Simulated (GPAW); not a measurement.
Consider CaCd2P2 (P-3m1).

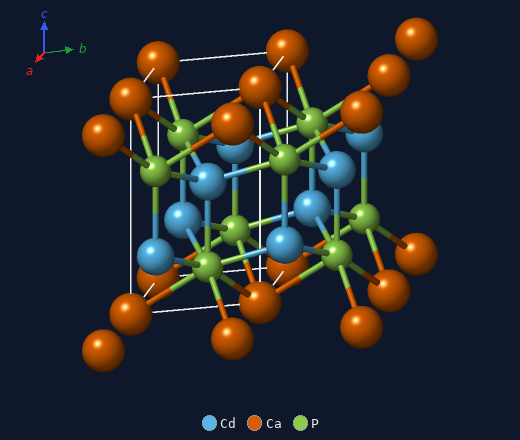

The structure (cadmium blue, calcium orange, phosphorus green). Bonds to atoms that aren't drawn are left out. 2×2×1 cells are drawn. Some periodic images of atoms are drawn too.

```cif
data_structure
_symmetry_space_group_name_H-M 'P 1'
_symmetry_Int_Tables_number 1
_cell_length_a 4.2770
_cell_length_b 4.2770
_cell_length_c 7.0310
_cell_angle_alpha 90.000
_cell_angle_beta 90.000
_cell_angle_gamma 120.000
_cell_volume 111.38
loop_
_atom_site_label
_atom_site_type_symbol
_atom_site_fract_x
_atom_site_fract_y
_atom_site_fract_z
_atom_site_occupancy
Cd1 Cd 0.66667 0.33333 0.36310 1
Cd2 Cd 0.33333 0.66667 0.63690 1
Ca3 Ca 0.00000 0.00000 0.00000 1
P4 P 0.66667 0.33333 0.75950 1
P5 P 0.33333 0.66667 0.24050 1
```

Absorber: atom 4, with 3 Cd at 2.62 Å, 1 Cd at 2.79 Å and 3 Ca at 2.99 Å (7-fold, site symmetry 3m). Method: GPAW, LDA, full core hole (charged cell), 15-atom cell with 7.4 Å between holes, 4×4×4 k points, dipole transitions, Gaussian full width 0.9 eV up to 4 eV, rising linearly to 3.5 eV at 25 eV.

**Question.** What does the P K edge look like?

Main maxima up to 24 eV above the zero (height): 1.8 eV (1.59), 5.4 eV (2.06), 11.8 eV (0.87) and 23.6 eV (1.19). A K edge sees empty p states on the absorber. The total-energy difference plus the lowest empty eigenvalue puts the zero at 2146.07 eV. One term is added: -15.84 eV, since the hole is spin-paired here and a spin-polarised one costs that much less in the free atom (computed apart). The photon energy is then 2130.23 eV. The functional and the charged cell's background leave an error in such absolute values: in the free atom LDA prices this hole 8.5 eV below PBE (computed apart), and PBE is itself good to a few eV.

The P K spectrum (energy from the lowest empty level; intensity scaled to a mean of 1 over the first 20 eV; polarised curves are means over the symmetry-equivalent atoms):

```tsv
E (eV)	isotropic	ε ⊥ c	ε ∥ c
-2.0	0.00	0.00	0.00
-0.5	0.00	0.00	0.01
1.0	1.03	0.77	1.54
2.5	1.49	1.52	1.43
4.0	1.39	1.43	1.32
5.5	2.05	2.16	1.83
7.0	1.19	1.35	0.88
8.5	0.90	0.90	0.88
10.0	0.74	0.65	0.93
11.5	0.86	0.86	0.86
13.0	0.81	0.86	0.71
14.5	0.80	0.81	0.80
16.0	0.73	0.71	0.77
17.5	0.67	0.67	0.67
19.0	0.67	0.66	0.69
20.5	0.83	0.81	0.87
22.0	1.08	1.06	1.13
23.5	1.19	1.17	1.24
25.0	1.15	1.12	1.20
26.5	1.08	1.06	1.13
28.0	0.98	0.99	0.96
29.5	0.82	0.85	0.76
```

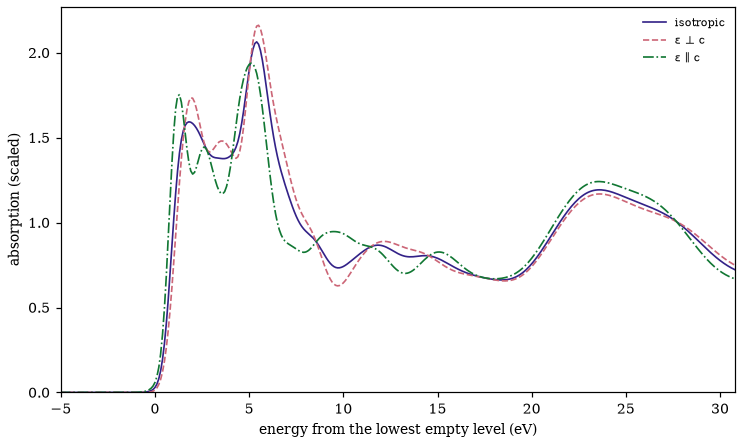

The P K edge.

The mesh is coarse (0.26 Å⁻¹ between points), so small maxima may be mesh ripples. The structure is a published determination, not relaxed.

What the underlying runs cost (GPAW, LDA, CaCd2P2, cutoff 430 eV), all on 4 MPI ranks of Arm Neoverse V2, shared host:

| run | atoms | k-mesh | spectrum's k-mesh | empty bands | core hole | wall time |
| --- | --- | --- | --- | --- | --- | --- |
| SCF | 5 | 7×7×4 | – | – | – | 21 s |
| core-level spectrum | 15 | 3×3×3 | 4×4×4 | 201 | FCH | 10 min |

[Banner, clock and machine lines of the logs are left out without a mark of their own.]

[Logs are printed without paths, hosts, clocks, repeated set-up lines and the standing remarks that a program may print on its own settings, such as how far it seeks lower states.]

[Hosts, paths, dates, database ids (printed as entryN), source tags and the programs' standing remarks are cut or masked in the printed files.]

[Lists of maxima count a maximum above −3 eV only where it reaches 4 % of the highest in the window and stands out from its surroundings by 2 % of it (1.5 % where it reaches 55 %); shoulders and weaker maxima are passed over, and of the rest the first, up to two pre-edge ones and the few strongest are named.]
